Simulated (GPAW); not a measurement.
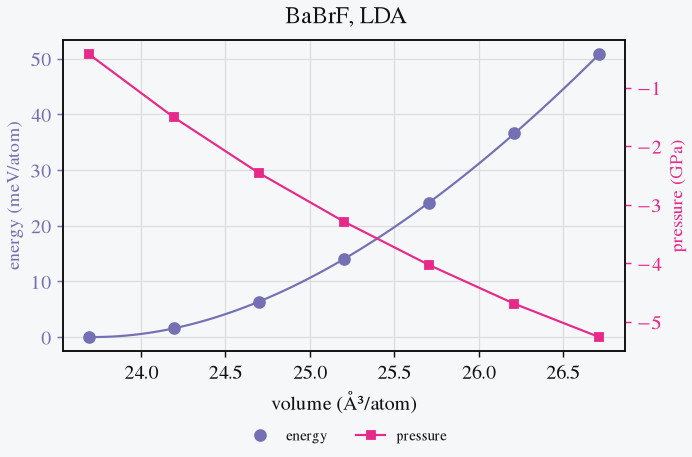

Plotted: energy and pressure against volume for BaBrF, space group P4/nmm (No. 129).

Structure:
```
Ba Br F
1.0
     4.50800    0.00000    0.00000
     0.00000    4.50800    0.00000
     0.00000    0.00000    7.44100
Ba Br F
2 2 2
Cartesian
  0.0000 2.2540 6.0190
  2.2540 0.0000 1.4220
  0.0000 2.2540 2.6066
  2.2540 0.0000 4.8344
  2.2540 2.2540 0.0000
  0.0000 0.0000 0.0000
```

Method: PAW DFT in plane waves, on a grid or in atomic orbitals, no spin polarisation; energies at scaled volumes of the given cell, shape and fractions fixed, counted from the fit's minimum, third-order Birch-Murnaghan fit (GPAW 26.7.0). Level: LDA.

- k mesh: 4×4×3
- occupations: Fermi–Dirac
- smearing width: 0.05 eV
- potentials: GPAW PAW data sets (gpaw data 1.2.1)
- wave cutoff: 800 eV
- program settings: basis pw

> How stiff is the solid, and where is its volume at rest?

A third-order Birch–Murnaghan fit gives V0 = 23.72 Å³/atom, B0 = 54.7 GPa and B′ = 5.1.

> Read off the course of the pressure.

It falls from −0.43 GPa at volume 23.69 Å³/atom to −5.26 GPa at 26.71 Å³/atom.

Note: the fit and the printed pressures don't fully agree, or the minimum lies near the end of the range; shape and atomic fractions are frozen while scaling, which makes layered, chain and framework solids too stiff.

Cost: the LDA equation of state behind this (6 atoms in its input) took 2.6 min on one thread of AMD EPYC 9R45 (Zen 5). The host was shared with other jobs, which can slow a run.
